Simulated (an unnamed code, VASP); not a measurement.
**BP in two plane-wave programs**

Aim: how closely do two programs agree when they are given the same cell, functional and k mesh?

Program: the unnamed code. Level of theory: plane waves, with VASP 6.6.1 beside it; zone-centre phonons at LDA. Results are calculated unless marked as measured.

**1. Starting point**

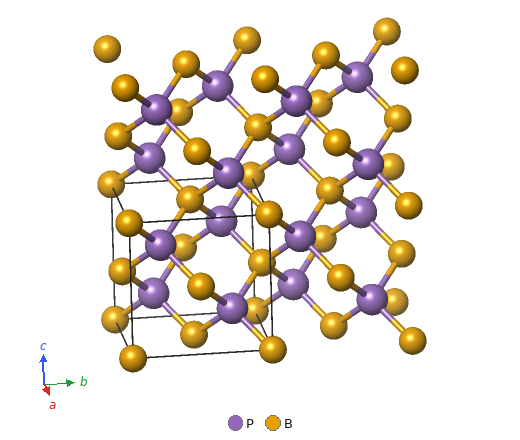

The cell as given, slightly off an axis (phosphorus purple, boron orange). 1×2×2 cells are drawn. This picture shows the conventional cell, with its axes. Bonds to atoms that aren't drawn are left out. Some periodic images of atoms are drawn too.

**2. The unnamed code: zone-centre phonons, LDA**

The unnamed code runs on its default PAW (the set named soft_2) files.

Second derivatives magnify differences that forces hide, and they need a tight electronic threshold.

The input, input.yaml:

```yaml
crystal:
  lattice:
    - [0.0, 2.222164158, 2.222164158]
    - [2.222164158, 0.0, 2.222164158]
    - [2.222164158, 2.222164158, 0.0]
  atoms:
    - { symbol: P, position: [0.75, 0.75, 0.75] }
    - { symbol: B, position: [0.0, 0.0, 0.0] }
hamiltonian:
  xc: lda
  pseudopotentials: { kind: paw }
kpoints:
  mp_grid: { grid: [16, 16, 16] }
scf:
  occupations: { method: fixed }
phonons:
  method: dfpt
  qpoints: [[0, 0, 0]]
  dielectric: true
  rigid_motions: translations
```

Run with:

```console
$ dft run input.yaml --threads 4 --pin off --max-ram 9216MiB --backend cpu --events-out ev --progress --plain --runs-dir out
```

Numbers of over 12 decimals in the logs are rounded to 6 here.

Output:

```text
Engine: dft, aarch64-unknown-linux-gnu
Pseudopotentials: kind: paw
Pseudopotential: P, paw, valence charge 5, recommended cutoff 420 eV (normal), P.paw
Pseudopotential: B, paw, valence charge 3, recommended cutoff 420 eV (normal), B.paw
Functional definition: SPW92
  exchange = slater_x
  correlation = pw_c
Crystal: 2 atoms, lattice volume = 21.946 Å³
Basis set: ecut = 420 eV, 411 PW (Γ), exchange–correlation on 48×48×48 points (8 copies of the dense FFT grid, shifted against one another)
Bands: 8, of which v1, the nominal top of the filled ones, is band 4 counted from 1 (3 counted from 0)
Symmetry: 24 space group operations
k-points: 621 of 4096 (irreducible under 4 space group operations, time reversal used)
Non-local potential: P, projectors of the file, l = 0: 2, l = 1: 2, l = 2: 2
Non-local potential: B, projectors of the file, l = 0: 2, l = 1: 2, l = 2: 1
PAW form: soft (Blöchl's): semilocal exchange-correlation on the pseudo side does not see the compensation charge
PAW frozen core: P, regenerated for the run's functional, and the local potential with it (the file was generated under x = pbe(κ = 0.804, μ = 0.219515), c = pbe(β = 0.066725))
PAW frozen core: B, regenerated for the run's functional, and the local potential with it (the file was generated under x = pbe(κ = 0.804, μ = 0.219515), c = pbe(β = 0.066725))
PAW one-centre angular grid: P, 110 points (default); XC on 64 Gauss nodes
PAW one-centre angular grid: B, 110 points (default); XC on 64 Gauss nodes
Initial density: superposition of atomic densities (neutral atoms: chi_scale 0, normalization atom), corrected by the library's trained network
Initial wavefunctions: pseudopotential atomic-orbital guess
Functional: x = slater, c = lda
SCF iter   1: F=—  HF=-876.626908 eV  |F-HF|=—  |Δ(HF+E_count)|=         —  Δρ=5.45e-3  dr2=4.73e-3  ethr=1.77e-3  ⟨swp⟩=4.8  Hψ=36186  notcnv=0  defer=1159
preconditioner: auto → none  [insulator: Δε(μ)=1.100 eV  Ē_g=13.169 eV  n_scr=0 (ndim 8)  ℏωp=22.4 eV  f_vac=0.000  ε∞_Penn≈3.9]
SCF iter   2: F=—  HF=-876.626051 eV  |F-HF|=—  |Δ(HF+E_count)|=   8.57e-4  Δρ=2.44e-3  dr2=7.45e-4  ethr=5.92e-5  ⟨swp⟩=2.3  Hψ=12052  notcnv=0  defer=1225
SCF iter   3: F=—  HF=-876.625893 eV  |F-HF|=—  |Δ(HF+E_count)|=   1.57e-4  Δρ=1.05e-3  dr2=1.13e-4  ethr=9.32e-6  ⟨swp⟩=3.0  Hψ=8295  notcnv=0  defer=1220
SCF iter   4: F=—  HF=-876.625877 eV  |F-HF|=—  |Δ(HF+E_count)|=   1.61e-5  Δρ=1.08e-4  dr2=3.06e-6  ethr=1.42e-6  ⟨swp⟩=1.0  Hψ=4968  notcnv=0  defer=1096
SCF iter   5: F=—  HF=-876.625877 eV  |F-HF|=—  |Δ(HF+E_count)|=   7.60e-7  Δρ=1.86e-5  dr2=5.51e-8  ethr=3.83e-8  ⟨swp⟩=2.1  Hψ=7044  notcnv=0  defer=1019
SCF iter   6: F=—  HF=-876.625877 eV  |F-HF|=—  |Δ(HF+E_count)|=   3.06e-7  Δρ=7.50e-6  dr2=1.54e-8  ethr=6.88e-10  ⟨swp⟩=1.5  Hψ=5296  notcnv=0  defer=991
SCF iter   7: F=—  HF=-876.625877 eV  |F-HF|=—  |Δ(HF+E_count)|=   4.78e-9  Δρ=2.26e-6  dr2=1.39e-9  ethr=1.92e-10  ⟨swp⟩=2.0  Hψ=7125  notcnv=0  defer=991
SCF iter   8: F=-876.625877 eV  HF=-876.625877 eV  |F-HF|=3.41e-12  |Δ(HF+E_count)|=  4.68e-10  Δρ=1.36e-7  dr2=4.40e-12  ethr=1.25e-12  ⟨swp⟩=8.8  Hψ=36589  notcnv=0
SCF 1 converged in 8 iterations: F = -876.625877 eV  dr2 = 4.40e-12
  greatest PAW one-centre occupation: 0.773 electrons in one spin orbital (limit 2), on the P atom at site 0 (counted from 0), in its partial waves of l = 0
DFPT response loops at Γ: preconditioner auto → none (the input reference at scf.mixing.eps_inf says where Resta's filter doesn't serve); β = 0.50; Broyden in place of MSR1
SCF converged after 8 iterations
Free energy (F): -876.625877 eV
Harris-Foulkes:  -876.625877 eV  (|F-HF|=3.41e-12)
Internal energy: -876.625877 eV  (E = F + TS)
E sigma→0 (E₀):  -876.625877 eV
Fermi energy:    9.923811 eV
--- Per-component energies (eV) ---
  E_band       = 25.744906
  E_kinetic    = 125.258625
  E_local      = -65.739264  (includes V_loc(G=0)·N_el)
  E_nonlocal   = 47.363097
  E_hartree    = 16.214609
  E_xc         = -95.503781
  E_vxc        = -101.953027  (∫ρ·V_xc dr)
  E_paw        = -612.873617  (= ΣΔE_a)
  E_vpaw       = -11.613743  (= ΣTr[D̂ρ^β])
  E_aug_tail   = -0.000000  (compensation charges beyond the density's cutoff)
  E_ewald      = -291.508731
  E_core_change = 0.163186  (= ΣΔE_core)
  E_smearing   = -0.000000  (= −TS)
  E_closure    = 0.000000  (closes the sum)
  Σ components = -876.625877   (vs F -876.625877, Δ=0.00e0)
--- Band table (eV; the first three rows and the last of 621) ---
  k-point 0: bands = ["-6.0337", "9.9238", "9.9238", "9.9238", "13.4042", "13.4042", "13.4042", "18.2453"]
  k-point 1: bands = ["-5.9597", "9.3292", "9.7915", "9.7915", "13.5864", "13.5864", "13.6568", "18.4257"]
  k-point 2: bands = ["-5.7385", "8.0179", "9.4758", "9.4758", "14.0090", "14.0212", "14.0212", "18.9028"]
  k-point 620: bands = ["-0.5413", "1.7329", "3.8744", "4.0700", "15.1485", "16.7267", "17.4656", "17.7306"]
--- Phonons (Γ-DFPT): 2 representative perturbations + reference, on 621 of 4096 k-points (Σ response iterations 6) ---
  k mesh reduced under 4 symmetry operations, with k and −k counted as one. Each operation leaves every solved perturbation unchanged. A smaller set is not considered because the run solves the response to a homogeneous field
  ASR residual: 7.946e-5 → 0.000e0 eV/Å²; symmetrization residual: 3.701e-7 eV/Å²
  ASR residual per site (eV/Å²): 7.95e-5 1.15e-5
  Γ frequencies (cm⁻¹): 0.00 0.00 0.00 846.64 846.64 846.64
  ε∞ (high-frequency dielectric tensor):
        9.168912     0.000000    -0.000000
       -0.000000     9.168912     0.000000
       -0.000000     0.000000     9.168912
  ε⁰ (static dielectric tensor: ions relaxed, cell fixed):
        9.383300     0.000000    -0.000000
       -0.000000     9.383300     0.000000
       -0.000000     0.000000     9.383300
  ε⁰ − ε∞ (ionic part):
        0.214388     0.000000     0.000000
        0.000000     0.214388     0.000000
        0.000000     0.000000     0.214388
  softest optical mode at Γ: 846.64 cm⁻¹; the repairs (sum rule, projections) moved no ω² at Γ by more than (0.87 cm⁻¹)²
  Born effective charges Z* (e; rows j = field, columns β = displacement):
    site 0:
         0.74110   -0.00000    0.00000
         0.00000    0.74110    0.00000
         0.00000    0.00000    0.74110
    site 1:
        -0.74110    0.00000   -0.00000
        -0.00000   -0.74110   -0.00000
        -0.00000   -0.00000   -0.74110
  Z* charge neutrality: 1.154e-5 e pre-enforcement
  k-mesh period / interband length: 50.3 Å / 2.44 Å = 20.62 at k = (0.0000, 0.0000, 0.0000), direct gap 3.480 eV — 14 or more, which is no proof of convergence
  optical modes at Γ without the LO–TO term, one row a degenerate level:
      ω (cm⁻¹)  modes    IR ((D/Å)²/amu)
        846.64      3             4.7437
  optical modes at Γ + LO–TO along q̂ = [1.0000, 0.0000, 0.0000]:
      ω (cm⁻¹)  modes    IR ((D/Å)²/amu)
        846.64      2             3.1625
        856.48      1             1.5812
  optical modes at Γ + LO–TO along q̂ = [0.0000, 1.0000, 0.0000]:
      ω (cm⁻¹)  modes    IR ((D/Å)²/amu)
        846.64      2             3.1625
        856.48      1             1.5812
  optical modes at Γ + LO–TO along q̂ = [0.0000, 0.0000, 1.0000]:
      ω (cm⁻¹)  modes    IR ((D/Å)²/amu)
        846.64      2             3.1625
        856.48      1             1.5812
--- Phonons (arbitrary-q DFPT): 1 explicit q-point ---
  q = [0, 0, 0] (of the zone-centre solve; hermiticity 3.50e-8, symmetrization 1.18e-15): -0.00 -0.00 0.00 846.64 846.64 846.64
  sum rule: each row above includes the acoustic sum rule's correction from the zone centre's row sums; it moved no ω² by more than (0.84 cm⁻¹)²
```

Wall time 15 s (4 threads of Arm Neoverse V1, shared host); peak memory 0.65 GiB; 57 s of CPU time.

The column dr2 measures how far the density is from self-consistency, as an energy; F and HF (Harris–Foulkes) agree once it is small.

(Part 1 of 2 ends here.)

[Lines on the potential files, build, host, timing and source positions are cut from VASP's logs without a mark.]

[Logs are printed without paths, hosts, clocks, repeated set-up lines and the standing remarks that a program may print on its own settings, such as how far it seeks lower states.]

[Hosts, paths, dates, database ids (printed as entryN), source tags and the programs' standing remarks are cut or masked in the printed files.]
